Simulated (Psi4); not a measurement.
# O3 (ozone) at SVWN5/def2-TZVPP

Aim: the vertical singlet–triplet gap of O3 (ozone) at SVWN5/def2-TZVPP, from 2 runs. 

The results are computed with Psi4 1.11.

12 further runs of the same task are left out: 12 that didn't finish.

**What was measured.**

NIST CCCBDB quotes, for the gas: dipole moment 0.53 D.

How close the calculation comes is told below.

## Step 1: The molecule

The species is O3 (3 atoms), meant as a singlet with charge 0. As SMILES, `O=[O+][O-]`. The shape is that of a PBE0-D4/def2-TZVP optimisation.

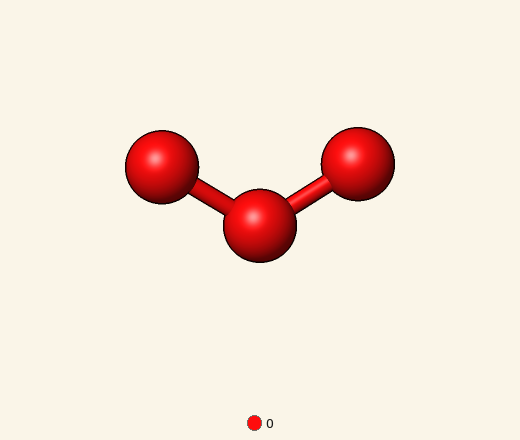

Viewed from a chosen angle; oxygen red.

## Step 2: Energy and forces at SVWN5/def2-TZVPP

Input file o3.in:

```
memory 1.6 GB

molecule {
  O      0.848700    -0.535900     0.409500
  O     -0.228900    -0.317600    -0.159400
  O     -0.619800     0.853500    -0.250100
  symmetry c1
}

set globals {
  basis                def2-TZVPP
  reference            rks
  puream               true
  e_convergence        1e-09
  d_convergence        1e-08
  scf_type             pk
  dft_radial_points    99
  dft_spherical_points 590
}

e_tot, wfn = gradient("scf", dft_functional={"name": "SVWN5", "x_functionals": {"LDA_X": {}}, "c_functionals": {"LDA_C_VWN": {}}}, return_wfn=True)
oeprop(wfn, "DIPOLE", "WIBERG_LOWDIN_INDICES", "MULLIKEN_CHARGES", title="SCF")
```

Launch:

```sh
$ psi4 -i o3.in -o o3.out -n 1
```

o3.out:

```text
[...]
  Running in c1 symmetry.
[...]
  Nuclear repulsion =   70.641648328371076
[...]
  Multiplicity = 1
[...]
  Nalpha       = 12
  Nbeta        = 12
[...]
    Number of basis functions: 93
[...]
   @RKS iter   1:  -223.82624202076266    3.37107e-02   7.08925e-03 DIIS/ADIIS
[...]
   @RKS iter  10:  -223.96176171071508   -3.76588e-11   6.03625e-09 DIIS
[...]
    Orbital Energies [Eh]
    ---------------------
    Doubly Occupied:
       1A    -18.905004     2A    -18.723446     3A    -18.723442
       4A     -1.296237     5A     -1.034986     6A     -0.696166
       7A     -0.575841     8A     -0.549335     9A     -0.547611
      10A     -0.346232    11A     -0.302319    12A     -0.291206
[...]
  @RKS Final Energy:  -223.96176171071508
   => Energetics <=
    Nuclear Repulsion Energy =             70.6416483283710761
    One-Electron Energy =                -448.9178151181514522
    Two-Electron Energy =                 178.2236501493937624
    DFT Exchange-Correlation Energy =     -23.9092450703284385
    Empirical Dispersion Energy =           0.0000000000000000
    VV10 Nonlocal Energy =                  0.0000000000000000
    Total Energy =                       -223.9617617107150807
[...]
  -Total Gradient:
     Atom            X                  Y                   Z
    ------   -----------------  -----------------  -----------------
       1       -0.015906951265     0.003647909016    -0.000000000000
       2        0.010082710326     0.011602277890    -0.000000000000
       3        0.005822865885    -0.015251768004     0.000000000000
[...]
 Multipole Moments:
 ------------------------------------------------------------------------------------
     Multipole            Electronic (a.u.)      Nuclear  (a.u.)        Total (a.u.)
 ------------------------------------------------------------------------------------
 L = 1.  Multiply by 2.5417464519 to convert [e a0] to [Debye]
 Dipole X            :         -0.1668577            0.0000000           -0.1668577
 Dipole Y            :         -0.1918637           -0.0000000           -0.1918637
 Dipole Z            :          0.0000000            0.0000000            0.0000000
 Magnitude           :                                                    0.2542699
[...]
  Mulliken Charges: (a.u.)
   Center  Symbol    Alpha    Beta     Spin     Total
       1     O     4.06801  4.06801  0.00000 -0.13603
       2     O     3.86397  3.86397  0.00000  0.27205
       3     O     4.06801  4.06801  0.00000 -0.13602
   Total alpha = 12.00000, Total beta = 12.00000, Total charge =  0.00000
  Wiberg Bond Indices using Orthogonal Lowdin Orbitals:
[...]
```

Wall time 15 s (1 thread of AMD EPYC 7R43 (Zen 3), shared host); peak memory 0.45 GiB.

## Step 3: The triplet at the same level

Input file o3.py:

```python
import psi4

psi4.set_memory(1600000000)
psi4.set_num_threads(1)
psi4.core.set_output_file('psi4.out', False)

m = psi4.geometry("""
0 3
O      1.60381056    -1.01270423     0.77384285
O     -0.43255831    -0.60017702    -0.30122234
O     -1.17125225     1.61288125    -0.47262050
units bohr
symmetry c1
no_reorient
no_com
""")

options = {'basis': 'def2-TZVPP', 'reference': 'uks', 'puream': True, 'e_convergence': 1e-09, 'd_convergence': 1e-08, 'scf_type': 'pk', 'dft_radial_points': 99, 'dft_spherical_points': 590, 'maxiter': 100}
psi4.set_options(options)

e, wfn = psi4.gradient('scf', dft_functional={"name": "SVWN5", "x_functionals": {"LDA_X": {}}, "c_functionals": {"LDA_C_VWN": {}}}, molecule=m, return_wfn=True)
print('gradient / Eh bohr^-1')
print(e.np.round(6))
print(f'energy = {wfn.energy():.10f} Eh')
for k, v in sorted(psi4.core.scalar_variables().items()):
    print(f'{k:45s} {v:18.10f}')
```

Launch:

```sh
$ python o3.py
```

psi4.out:

```text
[...]
  Running in c1 symmetry.
[...]
  Nuclear repulsion =   70.641648351295615
[...]
  Multiplicity = 3
[...]
  Nalpha       = 13
  Nbeta        = 11
[...]
    Number of basis functions: 93
[...]
   @UKS iter   1:  -223.81869264423722    4.12600e-02   5.53772e-03 ADIIS/DIIS
[...]
   @UKS iter  12:  -223.90271701330252   -7.95808e-13   4.93147e-09 DIIS
[...]
   @S^2 Observed:                2.003176672E+00
[...]
    Orbital Energies [Eh]
    ---------------------
    Alpha Occupied:
       1A    -18.872401     2A    -18.733413     3A    -18.733410
       4A     -1.297746     5A     -1.048757     6A     -0.714948
       7A     -0.570671     8A     -0.563262     9A     -0.561650
      10A     -0.353110    11A     -0.332833    12A     -0.329257
      13A     -0.226981
    Alpha Virtual:
      14A      0.031396    15A      0.104491    16A      0.239144
      17A      0.305076    18A      0.305839    19A      0.319977
      20A      0.379139    21A      0.379302    22A      0.413842
      23A      0.434655    24A      0.453504    25A      0.496282
[...]
  @UKS Final Energy:  -223.90271701330252
   => Energetics <=
    Nuclear Repulsion Energy =             70.6416483512956148
    One-Electron Energy =                -448.9971230916554532
    Two-Electron Energy =                 178.4055110257029639
    DFT Exchange-Correlation Energy =     -23.9527532986456286
    Empirical Dispersion Energy =           0.0000000000000000
    VV10 Nonlocal Energy =                  0.0000000000000000
    Total Energy =                       -223.9027170133025209
[...]
 Multipole Moments:
 ------------------------------------------------------------------------------------
     Multipole            Electronic (a.u.)      Nuclear  (a.u.)        Total (a.u.)
 ------------------------------------------------------------------------------------
 L = 1.  Multiply by 2.5417464519 to convert [e a0] to [Debye]
 Dipole X            :         -0.0997802            0.0000000           -0.0997802
 Dipole Y            :         -0.1384362            0.0000000           -0.1384362
 Dipole Z            :         -0.0694834            0.0000001           -0.0694833
 Magnitude           :                                                    0.1842514
[...]
  -Total Gradient:
     Atom            X                  Y                   Z
    ------   -----------------  -----------------  -----------------
       1       -0.055724487827     0.049847000105    -0.025334187735
       2        0.002461635819     0.003424183648     0.001715135451
       3        0.053261714096    -0.053272762437     0.023618259891
[...]
```

Standard output:

```text
gradient / Eh bohr^-1
[[-0.055724  0.049847 -0.025334]
 [ 0.002462  0.003424  0.001715]
 [ 0.053262 -0.053273  0.023618]]
energy = -223.9027170133 Eh
CURRENT ENERGY                                   -223.9027170133
CURRENT REFERENCE ENERGY                         -223.9027170133
DD SOLVATION ENERGY                                 0.0000000000
DFT FUNCTIONAL TOTAL ENERGY                      -223.9027170133
DFT TOTAL ENERGY                                 -223.9027170133
DFT VV10 ENERGY                                     0.0000000000
DFT XC ENERGY                                     -23.9527532986
GRID ELECTRONS ALPHA                               12.9999999026
GRID ELECTRONS BETA                                10.9999999576
GRID ELECTRONS TOTAL                               23.9999998602
NUCLEAR REPULSION ENERGY                           70.6416483513
ONE-ELECTRON ENERGY                              -448.9971230917
PCM POLARIZATION ENERGY                             0.0000000000
PE ENERGY                                           0.0000000000
SCF ITERATION ENERGY                             -223.9027170133
SCF ITERATIONS                                     12.0000000000
SCF TOTAL ENERGY                                 -223.9027170133
TWO-ELECTRON ENERGY                               178.4055110257
XC GRID RADIAL POINTS                              99.0000000000
XC GRID SPHERICAL POINTS                          590.0000000000
XC GRID TOTAL POINTS                           166319.0000000000
```

Run time: 21 s. Hardware: 1 thread of AMD EPYC 7R43 (Zen 3), shared host; peak memory 0.44 GiB.

## Step 4: What came out

Level: SVWN5/def2-TZVPP.

| quantity | value |
| --- | --- |
| singlet: total energy | -223.96176 Eh |
| singlet: dipole moment | 0.65 D |
| singlet: HOMO energy | -7.92 eV |
| singlet: LUMO energy | -6.06 eV |
| singlet: HOMO–LUMO gap | 1.86 eV |
| singlet: largest force on an atom | 0.839 eV/Å |
| triplet: total energy | -223.90272 Eh |
| triplet: dipole moment | 0.47 D |
| triplet: HOMO energy (highest over α and β) | -6.18 eV |
| triplet: ⟨S²⟩ | 2.003 |
| triplet: largest force on an atom | 4.060 eV/Å |
| vertical energy of the triplet above the singlet | 1.607 eV |

**Reading.** At this shape the triplet lies 1.61 eV (37 kcal/mol) above the singlet. The largest force (singlet) is 0.84 eV/Å: the shape isn't a stationary point for this species at this level. At SVWN5/def2-TZVPP: The measured dipole moment is 0.53 D (NIST CCCBDB); the computed value is 0.12 D (22 %) too high.
